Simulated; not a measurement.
# YN (Fm-3m): relaxations under a series of pressures from a Python script

How does YN (Fm-3m) give way under pressure? Aim: relaxations under a series of pressures, for YN (Fm-3m), run from a script.

Program: an electronic-structure code, driven from Python. Level of theory: DFT PBE, plane waves, PAW. These are calculated values, not measurements.

## 1. Starting point

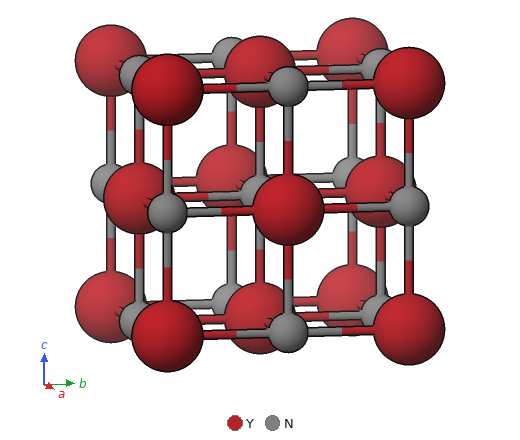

The starting structure, viewed slightly off an axis; yttrium red, nitrogen grey. The cell is the conventional one. Atoms on cell faces are repeated.

The script holds or builds the structure itself.

## 2. The code

run_compress.py

```python
import warnings

import dft as az
import numpy as np

def edges_and_angles(cell):
    cell = np.asarray(cell)
    a, b, c = np.linalg.norm(cell, axis=1)
    cosines = cell[1] @ cell[2] / (b * c), cell[0] @ cell[2] / (a * c), cell[0] @ cell[1] / (a * b)
    return (a, b, c, *np.degrees(np.arccos(cosines)))

warnings.simplefilter("ignore", az.DeckWarning)

lattice = az.Lattice.of(
    (0.0, 2.4385, 2.4385),
    (2.4385, 0.0, 2.4385),
    (2.4385, 2.4385, 0.0),
)
sites = [
    ("Y", (0.0, 0.0, 0.0)),
    ("N", (0.5, 0.5, 0.5)),
]
cell = az.Crystal(lattice=lattice)
for symbol, position in sites:
    cell = cell.atom(symbol, position)

setup = (
    cell.calculation()
    .kpoints(8)
    .occupations("Fixed")
    .basis(420)
    .functional("PBE")
)

rows = []
for pressure in [-2, 0, 2, 5, 10]:
    done = setup.relax(cell=True, pressure=pressure, force_tolerance=0.05).run(threads=1, backend="cpu")
    cell = done.lattice.cell_ang
    n_atoms = len(done.lattice.sites)
    volume = abs(np.linalg.det(cell)) / n_atoms
    enthalpy = done.report["free_energy_ev"] / n_atoms + pressure * volume / 160.21766
    rows.append((pressure, volume, enthalpy, *edges_and_angles(cell)))
    print(f"{pressure} GPa done: {volume:.4f} A^3/atom")

print(" P (GPa)  V (A^3/atom)  H (eV/atom)     a       b       c")
for row in rows:
    print("{:8.1f} {:12.4f} {:14.5f} {:7.4f} {:7.4f} {:7.4f}".format(*row[:6]))
p, v = np.array([row[0] for row in rows], float), np.array([row[1] for row in rows])
print("mean bulk modulus between rows (GPa):", np.round(-np.diff(p) / np.diff(np.log(v)), 1))
```

## 3. The calls as engine input

The engine receives this input (first run):

```yaml
crystal:
  lattice:
    - [0.0, 2.4385, 2.4385]
    - [2.4385, 0.0, 2.4385]
    - [2.4385, 2.4385, 0.0]
  atoms:
    - { symbol: "Y", position: [0.0, 0.0, 0.0] }
    - { symbol: "N", position: [0.5, 0.5, 0.5] }
basis:
  ecutwfc: 420.0
kpoints:
  mp_grid:
    grid: [8, 8, 8]
hamiltonian:
  xc: pbe
scf:
  occupations:
    method: fixed
relax:
  f_tol: 0.05
  cell:
    p_target: -2.0
```

## 4. Launch

Run with:

```console
> python run_compress.py
```

The log of the run:

```text
-2 GPa done: 14.9548 A^3/atom
0 GPa done: 14.7635 A^3/atom
2 GPa done: 14.5836 A^3/atom
5 GPa done: 14.3353 A^3/atom
RunWarning: iter 2: σ=0 fill of 8 bands saw a band overlap (occupied 13.4725 eV > unoccupied 13.3280 eV) — on an unconverged iterate often a transient of an unconverged empty band; one that stands at the close is told there (band_overlap_at_count); if the run [...]
10 GPa done: 13.9634 A^3/atom
 P (GPa)  V (A^3/atom)  H (eV/atom)     a       b       c
    -2.0      14.9548    -2118.22501  3.4842  3.4842  3.4842
     0.0      14.7635    -2118.03954  3.4693  3.4693  3.4693
     2.0      14.5836    -2117.85633  3.4552  3.4552  3.4552
     5.0      14.3353    -2117.58564  3.4355  3.4355  3.4355
    10.0      13.9634    -2117.14422  3.4055  3.4055  3.4055
mean bulk modulus between rows (GPa): [155.3 163.1 174.7 190.2]
```

(Warnings from the package without file and line, shortened, repeats left out.)

Wall time 16 s (1 thread of Arm Neoverse V2, shared host); peak memory 0.36 GiB.

## 5. The engine's runs

From the records of these 5 runs:

```
run  pressure asked (GPa)  energy from run 2 (meV/atom)  final volume (Å³/atom)  pressure (GPa)  gap on the mesh (eV)  SCF cycles in all  CPU time (s)
  1                    -2                          1.21                   14.95           -2.00                  0.23                 36           3.4
  2                     0                          0.00                   14.76            0.00                  0.21                 36           3.4
  3                     2                          1.16                   14.58            2.01                  0.19                 23           1.9
  4                     5                          6.53                   14.34            5.00                  0.15                 33           2.9
  5                    10                         23.80                   13.96           10.00                  0.11                 37           3.5
```

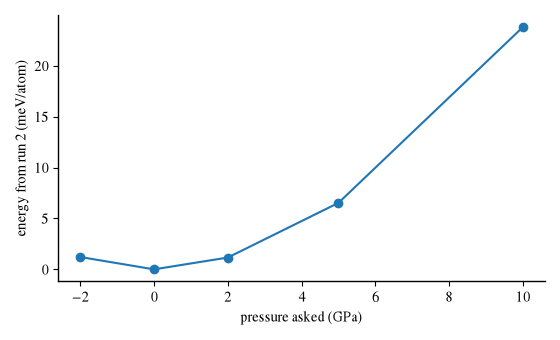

Energy against pressure asked; lines join the points.

## 6. How the relaxation of run 1 went

The steps of the relaxation:

| step | energy from step 1 (eV/cell) | largest force component (eV/Å) | pressure (GPa) | volume (Å³) |
| --- | --- | --- | --- | --- |
| 1 | 0.0000 | 0.0000 | 2.99 | 29.00 |
| 2 | 0.0258 | 0.0000 | -6.47 | 30.82 |
| 3 | -0.0002 | 0.0000 | -2.22 | 29.93 |
| 4 | -0.0008 | 0.0000 | -2.00 | 29.89 |
| 5 | -0.0027 | 0.0000 | -1.90 | 29.89 |
| 6 | -0.0025 | 0.0000 | -2.00 | 29.91 |
| 7 | -0.0025 | 0.0000 | -2.00 | 29.91 |

Step 1 is the start. Steps 5, 7 each repeat the geometry before them on a plane-wave basis chosen anew, so the energy can jump there without any move.

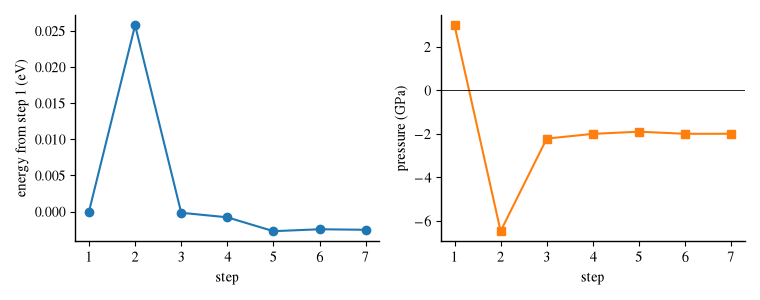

Energy and pressure along the relaxation.

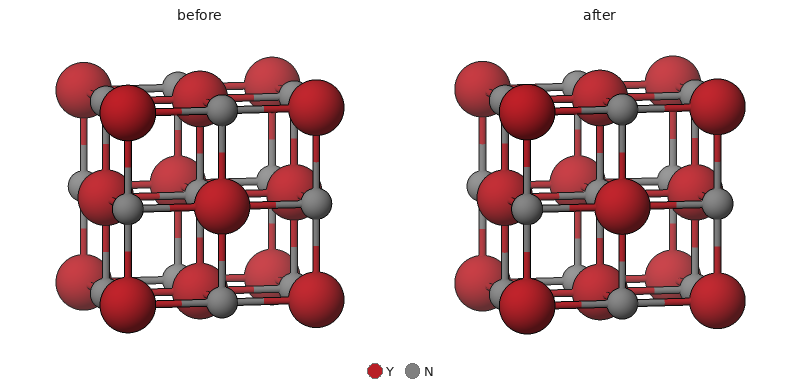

The structure before (left) and after (right) the relaxation, drawn at the same scale. The change is too small to see at this scale.

Lengths and angles in the start's conventional setting:

«Before» is this run's own start.

|  | before | after | change |
| --- | --- | --- | --- |
| a (Å) | 4.877 | 4.927 | +1.0 % |
| b (Å) | 4.877 | 4.927 | +1.0 % |
| c (Å) | 4.877 | 4.927 | +1.0 % |
| volume (Å³/atom) | 14.50 | 14.95 | +3.1 % |
| shortest distance (Å) | 2.438 | 2.464 | +1.0 % |
| space group (0.01 Å) | Fm-3m | Fm-3m | same |

The run keeps the 48 symmetry operations of the start, so it could not have lowered the symmetry.

Under a set pressure the enthalpy E + pV is minimised, so E itself may rise.

## 7. The relaxation of run 5, step by step

Step by step:

```
step  E - E(step 1) (eV/cell)  largest force component (eV/Å)  pressure (GPa)  volume (Å³)
   1                   0.0000                          0.0000            2.99        29.00
   2                   0.1706                          0.0000           21.32        26.56
   3                   0.0359                          0.0000            9.46        28.02
   4                   0.0405                          0.0000           10.03        27.94
   5                   0.0421                          0.0000            9.93        27.94
   6                   0.0426                          0.0000           10.00        27.93
   7                   0.0426                          0.0000           10.00        27.93
```

Step 1 is the start. Steps 5, 7 each repeat the geometry before them on a plane-wave basis chosen anew, so the energy can jump there without any move. Step 2 was tried and not accepted.

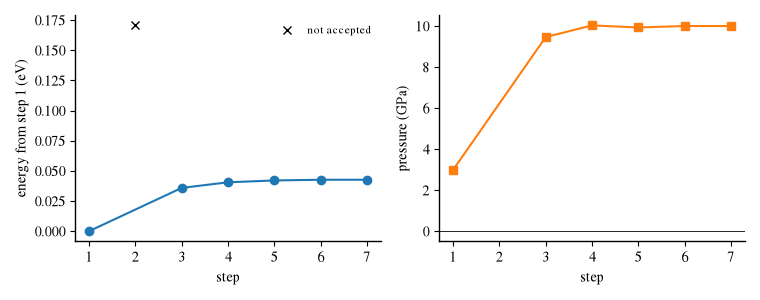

Energy and pressure along the relaxation.

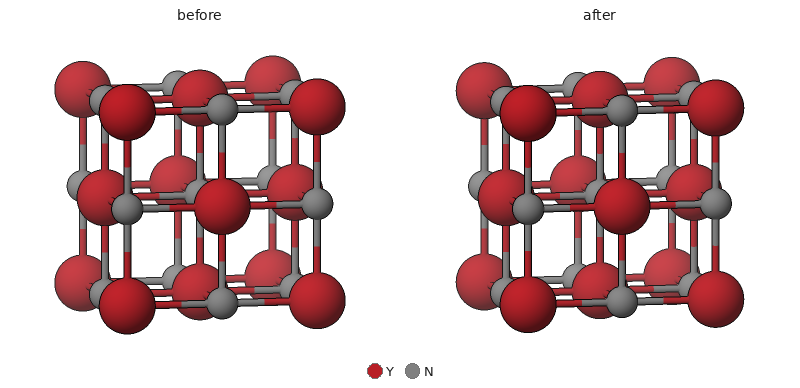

The structure before (left) and after (right) the relaxation, drawn at the same scale. The change is too small to see at this scale.

Lengths and angles in the start's conventional setting:

«Before» is this run's own start.

|  | before | after | change |
| --- | --- | --- | --- |
| a (Å) | 4.877 | 4.816 | -1.2 % |
| b (Å) | 4.877 | 4.816 | -1.2 % |
| c (Å) | 4.877 | 4.816 | -1.2 % |
| volume (Å³/atom) | 14.50 | 13.96 | -3.7 % |
| shortest distance (Å) | 2.438 | 2.408 | -1.2 % |
| space group (0.01 Å) | Fm-3m | Fm-3m | same |

Forces and stress were held to the start's 48 operations: a distortion of lower symmetry was not tested.

Under a set pressure the enthalpy E + pV is minimised, so E itself may rise.

## 8. Outcome

```
                                   quantity               value
bulk modulus between neighbouring pressures  155.3 to 190.2 GPa
                              runs compared                   5
                            range of energy      23.80 meV/atom
```

What this shows: The crystal stiffens as it is compressed. The volume falls from 14.95 Å³ an atom at -2 GPa to 13.96 at 10 GPa, by 6.6 %. Between -2 and 0 GPa, -V dP/dV is about 155 GPa, a mean over that step. In run 1, the volume grew by 3.1 % over 4 moves under the -2 GPa asked, and the space group stayed Fm-3m. In run 5, the volume shrank by 3.7 % over 3 moves under the 10 GPa asked, and the space group stayed Fm-3m. Spin is left out of this run. At a fixed pressure a relaxation lowers the enthalpy F + PV, while F alone can rise. Symmetry holds the cell in this phase, so another phase that may be stable under pressure is not reached. The script silences the warnings on its input, which a real study should read.
